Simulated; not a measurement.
# Spin–orbit coupling in the absorption of SnSe₂

SnSe₂, trigonal, space group P3̄m1 (No. 164); a = 3.811 Å and c = 6.136 Å. Both runs use PBE on 9 × 9 × 5 k-points, for independent particles; one adds spin–orbit coupling. The plot shows ε₂ for a field across the optic axis.

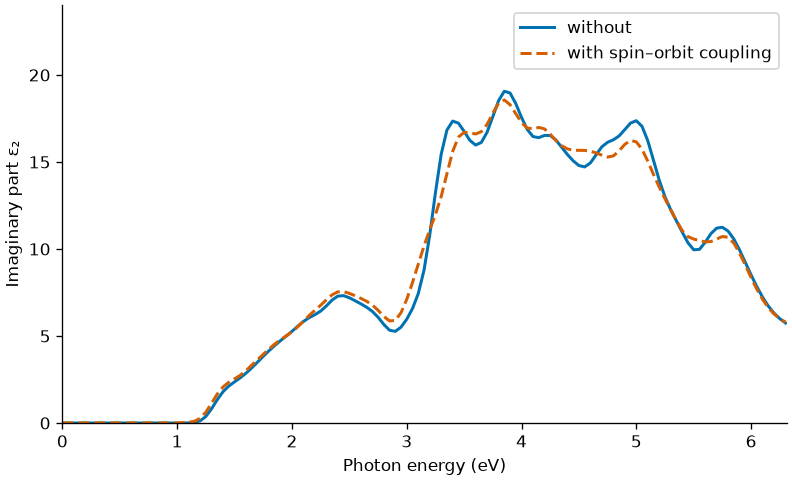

| run | smallest vertical gap (eV) | ε∞, field across the optic axis |
| --- | --- | --- |
| without | 1.10 | 11.70 |
| with spin–orbit coupling | 1.06 | 11.79 |

The coupling changes the smallest vertical gap by −0.04 eV. In the range drawn the two curves lie at most 13 % of the tallest peak apart. Small bumps can be left over from the k-mesh. The attraction between electron and hole is left out; it would move strength to lower energies. Local fields are left out. The smallest gap of all, 0.81 eV on the mesh, is indirect; the weak absorption that sets in there needs phonons and is missing here. PBE as a rule gives too small a gap.

Unless a measurement is named, the values are calculated.

Wall times of the underlying runs (SCF and optical response, SnSe2, 3 atoms, k-mesh 7×7×4, cutoff 420 eV, dense mesh 9×9×5), all on 4 threads of Arm Neoverse V2, shared host:

| level | wall time |
| --- | --- |
| PBE | 81 s |
| PBE, spin-orbit | 16 min |
